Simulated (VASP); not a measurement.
# The crystal structure of VSe₂

VSe₂ (space group C2/m, No. 12), with a = 6.098 Å, b = 3.452 Å, c = 6.073 Å and β = 90.7°. This is the relaxed structure, by rev-vdW-DF2+U in VASP.

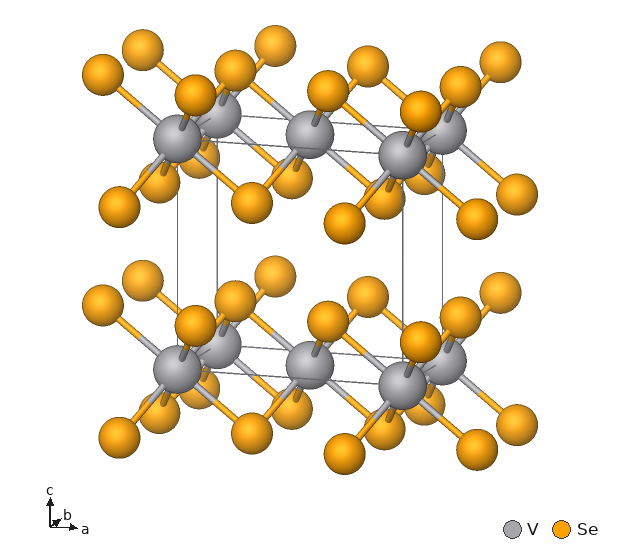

The frame is the conventional cell. Atoms beyond the cell are drawn where they complete the neighbours of those inside.

## Read from the plot

1. How many Se atoms surround each V, and how are they arranged?
2. And seen from Se: to which atoms is it bound?
3. Which formula do these two numbers give?

## Answers

1. Six Se, at the corners of an octahedron, 2.53–2.56 Å away.
2. To three V.
3. Each V has 6 bonds to Se and each Se has 3 to V, so there are 6/3 = 2 Se for each V: VSe₂.

The relaxed cell's volume is 6.9 % larger than the measured one.

Measured cost: 21 min on 8 MPI ranks of AMD EPYC 7R43 (Zen 3), shared host (VASP, cell relaxation, rev-vdW-DF2+U, spin-polarised, VSe2, 6 atoms, k-mesh 7×7×7, cutoff 400 eV).
